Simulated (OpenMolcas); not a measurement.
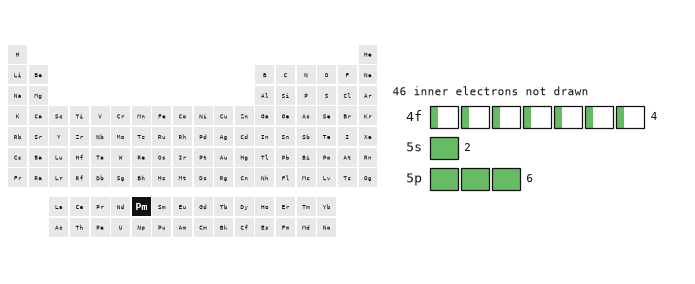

Left, the place of promethium in the periodic table; right, the outer shells of the leading configuration of the lowest level: a box for each of the 2l + 1 orbitals, shaded by the share of the shell that is filled, with the electron count at the right.

**Pm³⁺: multiconfigurational calculation (part 1 of 2)**

System: Pm³⁺, among 7 point charges of −1 e at 2.54 Å, pentagonal bipyramid (D5h), axial distortion 1.13, whose field is part of the energies.
Method: state-averaged CASSCF, active space 4 electrons in the shell 4f, basis ANO-RCC-VDZP, DKH2 scalar Hamiltonian, spin-orbit coupling by RASSI with atomic mean-field integrals (OpenMolcas).

The input:
```
&GATEWAY
Coord
1

Pm 0.0 0.0 0.0
Basis=ANO-RCC-VDZP
Group=NoSym
NoMove
AngMom=0.0 0.0 0.0
AMFI
XField
7 Angstrom 0
2.540000 0.000000 0.000000 -1.000000
0.784903 2.415684 0.000000 -1.000000
-2.054903 1.492975 0.000000 -1.000000
-2.054903 -1.492975 0.000000 -1.000000
0.784903 -2.415684 0.000000 -1.000000
0.000000 0.000000 2.870200 -1.000000
0.000000 0.000000 -2.870200 -1.000000
&SEWARD
&RASSCF
FileOrb=start.orb
Symmetry=1
Spin=5
nActEl=4 0 0
Inactive=27
Ras2=7
CIRoot=35 35 1
SDav=35
CIMx=300
Iter=120 100
PrWF=0.3
OrbListing=Nothing
MaxOrb=0
>>> COPY $Project.JobIph JOB001
&RASSCF
FileOrb=start.orb
Symmetry=1
Spin=3
nActEl=4 0 0
Inactive=27
Ras2=7
CIRoot=162 162 1
SDav=210
CIMx=300
Iter=120 100
PrWF=0.3
OrbListing=Nothing
MaxOrb=0
CIOnly
>>> COPY $Project.JobIph JOB002
&RASSCF
FileOrb=start.orb
Symmetry=1
Spin=1
nActEl=4 0 0
Inactive=27
Ras2=7
CIRoot=162 162 1
SDav=196
CIMx=300
Iter=120 100
PrWF=0.3
OrbListing=Nothing
MaxOrb=0
CIOnly
>>> COPY $Project.JobIph JOB003
&RASSI
NrOfJobIphs=3 32 106 31
1 2 3 4 5 6 7 8 9 10 11 12 13 14 15 16 17 18 19 20 21 22 23 24 25 26 27
28 29 30 31 32
1 2 3 4 5 6 7 8 9 10 11 12 13 14 15 16 17 18 19 20 21 22 23 24 25 26 27
28 29 30 31 32 33 34 35 36 37 38 39 40 41 42 43 44 45 46 47 48 49 50 51
52 53 54 55 56 57 58 59 60 61 62 63 64 65 66 67 68 69 70 71 72 73 74 75
76 77 78 79 80 81 82 83 84 85 86 87 88 89 90 91 92 93 94 95 96 97 98 99
100 101 102 103 104 105 106
1 2 3 4 5 6 7 8 9 10 11 12 13 14 15 16 17 18 19 20 21 22 23 24 25 26 27
28 29 30 31
IphNames
JOB001
JOB002
JOB003
EJob
SpinOrbit
DIPRint=1.0
SOCoupling=1000.0
Subsets=2
Property=9
'ANGMOM' 1 'ANGMOM' 2 'ANGMOM' 3 'MLTPL  1' 1 'MLTPL  1' 2 'MLTPL  1' 3
'AMFI' 1 'AMFI' 2 'AMFI' 3
SOProperty=3
'ANGMOM' 1 'ANGMOM' 2 'ANGMOM' 3
```

The file start.orb holds starting orbitals from an earlier step. A driver script formed the levels outside the program, from RASSI's spin-orbit matrix and the active-space energies, averaged over the components of each term or state.

Launched with:
```bash
OMP_NUM_THREADS=1 MOLCAS_MEM=2252 MOLCAS_PROJECT=a pymolcas a.inp > a.log  # once for each step of the input, in one work folder
```

The program's output (extracts):
```
--- SEWARD ---
Basis set label: PM.ANO-RCC...7S6P4D2F1G.

      Electronic valence basis set:
      ------------------
      Associated Effective Charge  61.000000 au
      Associated Actual Charge     61.000000 au
      Nuclear Model: Point charge

      Shell  nPrim  nBasis  Cartesian Spherical Contaminant
         s      25       7        X
         p      22       6        X
         d      15       4                 X
         f      11       2                 X
         g       4       1                 X
                  Relativistic Douglas-Kroll-Hess integrals:
                    - DKH order of Hamiltonian: 2
                    - DKH order of Properties : 0
                  Atomic mean-field integrals
--- RASSCF ---
Wave function specifications:
      -----------------------------

      Number of closed shell electrons          54
      Number of electrons in active shells       4
      Max number of holes in RAS1 space          0
      Max nr of electrons in RAS3 space          0
      Number of inactive orbitals               27
      Number of active orbitals                  7
      Number of secondary orbitals              34
      Spin quantum number                      2.0
      State symmetry                             1
Orbital specifications:
      -----------------------

      Symmetry species                           1
                                                 a
      Frozen orbitals                            0
      Inactive orbitals                         27
      Active orbitals                            7
      RAS1 orbitals                              0
      RAS2 orbitals                              7
      RAS3 orbitals                              0
      Secondary orbitals                        34
      Deleted orbitals                           0
      Number of basis functions                 68
      Number of CSFs                            35
      Number of root(s) required                35
      Iter CI   SX   CI       RASSCF       Energy    max ROT     max BLB   max BLB  Level Ln srch  Step   QN
          iter iter root      energy       change     param      element    value   shift minimum  type update
 Nr of preliminary CI iterations:   1
      Total energies have been shifted. Add               -10000.00 au
        1   1    8    0   -14.91550114    0.00E+00  -1.02E-01*  26  41 1 -2.92E-01*  0.12   0.00    SX    NO
        2   1    8    0   -15.03339737   -1.18E-01* -5.59E-02   22  46 1 -1.24E-01*  0.51   0.00    SX    NO
        3   1    8    0   -15.05655917   -2.32E-02* -2.05E-02   21  45 1  4.77E-02*  0.35   0.00    SX    NO
        4   1    8    0   -15.05979206   -3.23E-03*  1.09E-02   20  44 1 -2.22E-02*  0.42   0.00    SX    NO
        5   1    7    0   -15.06054933   -7.57E-04*  3.14E-03   21  45 1  1.04E-02*  0.39   0.69    QN   YES
        6   1    6    0   -15.06074367   -1.94E-04*  1.66E-04   26  38 1  6.07E-04*  0.40   1.01    QN   YES
        7   1    5    0   -15.06074411   -4.40E-07*  6.91E-05   26  38 1  1.88E-04*  0.40   1.42    LS   YES
        8   1    5    0   -15.06074415   -4.15E-08*  2.92E-05   18  42 1 -7.54E-05   0.40   1.00    QN   YES
        9   1    4    0   -15.06074416   -9.03E-09   9.85E-06   26  30 1 -1.33E-05   0.40   1.08    QN   YES
      Convergence after  9 iterations
       10   1    4    0   -15.06074416   -4.49E-10   9.85E-06   26  30 1 -4.68E-06   0.40   1.08    QN   YES
      Natural orbitals and occupation numbers for root  1
      sym 1:   0.500000   0.500000   0.499971   1.000000   0.500029   0.500000   0.500000
      Natural orbitals and occupation numbers for root  2
      sym 1:   0.500000   0.500000   0.500029   1.000000   0.499971   0.500000   0.500000
      Natural orbitals and occupation numbers for root  3
      sym 1:   0.500000   0.500000   1.000000   0.000000   1.000000   0.500000   0.500000
::    RASSCF root number  1 Total energy: -10015.13049094
::    RASSCF root number  2 Total energy: -10015.13049094
::    RASSCF root number  3 Total energy: -10015.13044670
::    RASSCF root number  4 Total energy: -10015.13044667
::    RASSCF root number  5 Total energy: -10015.13024544
::    RASSCF root number  6 Total energy: -10015.13024544
::    RASSCF root number  7 Total energy: -10015.12992277
::    RASSCF root number  8 Total energy: -10015.12992277
::    RASSCF root number  9 Total energy: -10015.12957751
::    RASSCF root number 10 Total energy: -10015.12957751
::    RASSCF root number 11 Total energy: -10015.12931866
::    RASSCF root number 12 Total energy: -10015.12931866
::    RASSCF root number 13 Total energy: -10015.12922337
::    RASSCF root number 14 Total energy: -10015.06123524
::    RASSCF root number 15 Total energy: -10015.06123524
::    RASSCF root number 16 Total energy: -10015.06117133
::    RASSCF root number 17 Total energy: -10015.06117133
::    RASSCF root number 18 Total energy: -10015.06114944
::    RASSCF root number 19 Total energy: -10015.06077708
::    RASSCF root number 20 Total energy: -10015.05988084
::    RASSCF root number 21 Total energy: -10015.05988084
::    RASSCF root number 22 Total energy: -10015.02157974
::    RASSCF root number 23 Total energy: -10015.02149594
::    RASSCF root number 24 Total energy: -10015.02149594
::    RASSCF root number 25 Total energy: -10015.02137740
::    RASSCF root number 26 Total energy: -10015.02137740
::    RASSCF root number 27 Total energy: -10015.02090401
::    RASSCF root number 28 Total energy: -10015.02090401
::    RASSCF root number 29 Total energy: -10015.02064271
::    RASSCF root number 30 Total energy: -10015.02064271
--- RASSCF ---
Wave function specifications:
      -----------------------------

      Number of closed shell electrons          54
      Number of electrons in active shells       4
      Max number of holes in RAS1 space          0
      Max nr of electrons in RAS3 space          0
      Number of inactive orbitals               27
      Number of active orbitals                  7
      Number of secondary orbitals              34
      Spin quantum number                      1.0
      State symmetry                             1
Orbital specifications:
      -----------------------

      Symmetry species                           1
                                                 a
      Frozen orbitals                            0
      Inactive orbitals                         27
      Active orbitals                            7
      RAS1 orbitals                              0
      RAS2 orbitals                              7
      RAS3 orbitals                              0
      Secondary orbitals                        34
      Deleted orbitals                           0
      Number of basis functions                 68
      Number of CSFs                           210
      Number of root(s) required               162
      Iter CI   SX   CI       RASSCF       Energy    max ROT     max BLB   max BLB  Level Ln srch  Step   QN
          iter iter root      energy       change     param      element    value   shift minimum  type update
 Nr of preliminary CI iterations:   1
        1   1    0    0-10014.96660147    0.00E+00   0.00E+00   30  55 1 -7.78E-03*  0.00   0.00    SX    NO
      Natural orbitals and occupation numbers for root  1
      sym 1:   0.538576   0.580506   0.599952   0.561933   0.599952   0.580506   0.538576
      Natural orbitals and occupation numbers for root  2
      sym 1:   0.540059   0.579486   0.599329   0.598447   0.592531   0.550178   0.539971
      Natural orbitals and occupation numbers for root  3
      sym 1:   0.539971   0.579486   0.592531   0.550178   0.599329   0.598447   0.540059
::    RASSCF root number  1 Total energy: -10015.04764245
::    RASSCF root number  2 Total energy: -10015.04761968
::    RASSCF root number  3 Total energy: -10015.04761968
::    RASSCF root number  4 Total energy: -10015.04755578
::    RASSCF root number  5 Total energy: -10015.04755578
::    RASSCF root number  6 Total energy: -10015.04746308
::    RASSCF root number  7 Total energy: -10015.04746308
::    RASSCF root number  8 Total energy: -10015.04735854
::    RASSCF root number  9 Total energy: -10015.04735854
::    RASSCF root number 10 Total energy: -10015.04726003
::    RASSCF root number 11 Total energy: -10015.04725984
::    RASSCF root number 12 Total energy: -10015.04718410
::    RASSCF root number 13 Total energy: -10015.04718410
::    RASSCF root number 14 Total energy: -10015.04714749
::    RASSCF root number 15 Total energy: -10015.04714749
::    RASSCF root number 16 Total energy: -10015.02526543
::    RASSCF root number 17 Total energy: -10015.02526533
::    RASSCF root number 18 Total energy: -10015.02517247
::    RASSCF root number 19 Total energy: -10015.02517247
::    RASSCF root number 20 Total energy: -10015.02465420
::    RASSCF root number 21 Total energy: -10015.02465420
::    RASSCF root number 22 Total energy: -10015.02399318
::    RASSCF root number 23 Total energy: -10015.02399318
::    RASSCF root number 24 Total energy: -10015.02345331
::    RASSCF root number 25 Total energy: -10015.02345331
::    RASSCF root number 26 Total energy: -10015.02324612
::    RASSCF root number 27 Total energy: -10015.01647235
::    RASSCF root number 28 Total energy: -10015.01647235
::    RASSCF root number 29 Total energy: -10015.01608911
::    RASSCF root number 30 Total energy: -10015.01608911
--- RASSCF ---
Wave function specifications:
      -----------------------------

      Number of closed shell electrons          54
      Number of electrons in active shells       4
      Max number of holes in RAS1 space          0
      Max nr of electrons in RAS3 space          0
      Number of inactive orbitals               27
      Number of active orbitals                  7
      Number of secondary orbitals              34
      Spin quantum number                      0.0
      State symmetry                             1
Orbital specifications:
      -----------------------

      Symmetry species                           1
                                                 a
      Frozen orbitals                            0
      Inactive orbitals                         27
      Active orbitals                            7
      RAS1 orbitals                              0
      RAS2 orbitals                              7
      RAS3 orbitals                              0
      Secondary orbitals                        34
      Deleted orbitals                           0
      Number of basis functions                 68
      Number of CSFs                           196
      Number of root(s) required               162
      Iter CI   SX   CI       RASSCF       Energy    max ROT     max BLB   max BLB  Level Ln srch  Step   QN
          iter iter root      energy       change     param      element    value   shift minimum  type update
 Nr of preliminary CI iterations:   1
        1   1    0    0-10014.89682925    0.00E+00   0.00E+00   30  55 1 -1.35E-02*  0.00   0.00    SX    NO
      Natural orbitals and occupation numbers for root  1
      sym 1:   0.414400   0.690048   0.419030   0.690048   0.419031   0.953043   0.414400
      Natural orbitals and occupation numbers for root  2
      sym 1:   0.470038   0.633824   0.216669   0.659043   0.735144   0.888803   0.396478
      Natural orbitals and occupation numbers for root  3
      sym 1:   0.396478   0.659044   0.888804   0.735144   0.216669   0.633824   0.470038
::    RASSCF root number  1 Total energy: -10014.99786502
::    RASSCF root number  2 Total energy: -10014.99781834
::    RASSCF root number  3 Total energy: -10014.99781834
::    RASSCF root number  4 Total energy: -10014.99768319
::    RASSCF root number  5 Total energy: -10014.99768319
::    RASSCF root number  6 Total energy: -10014.99747196
::    RASSCF root number  7 Total energy: -10014.99747196
::    RASSCF root number  8 Total energy: -10014.99719870
::    RASSCF root number  9 Total energy: -10014.99719870
::    RASSCF root number 10 Total energy: -10014.99687071
::    RASSCF root number 11 Total energy: -10014.99687067
::    RASSCF root number 12 Total energy: -10014.99647768
::    RASSCF root number 13 Total energy: -10014.99647768
::    RASSCF root number 14 Total energy: -10014.99597924
::    RASSCF root number 15 Total energy: -10014.99597924
::    RASSCF root number 16 Total energy: -10014.99528767
::    RASSCF root number 17 Total energy: -10014.99528767
::    RASSCF root number 18 Total energy: -10014.98228852
::    RASSCF root number 19 Total energy: -10014.98228852
::    RASSCF root number 20 Total energy: -10014.98163893
::    RASSCF root number 21 Total energy: -10014.98163893
::    RASSCF root number 22 Total energy: -10014.98161173
::    RASSCF root number 23 Total energy: -10014.97121115
::    RASSCF root number 24 Total energy: -10014.97121115
::    RASSCF root number 25 Total energy: -10014.97113987
::    RASSCF root number 26 Total energy: -10014.97113987
::    RASSCF root number 27 Total energy: -10014.97022637
::    RASSCF root number 28 Total energy: -10014.97022637
::    RASSCF root number 29 Total energy: -10014.96928044
::    RASSCF root number 30 Total energy: -10014.96928044
```

(Continued in part 2.) Outcome of the run: converged.

Cost: the OpenMolcas run behind this needed 1.9 min of wall time on one thread of Intel Xeon Platinum 8259CL (Skylake/Cascade Lake). The host was shared with other jobs, which can slow a run.
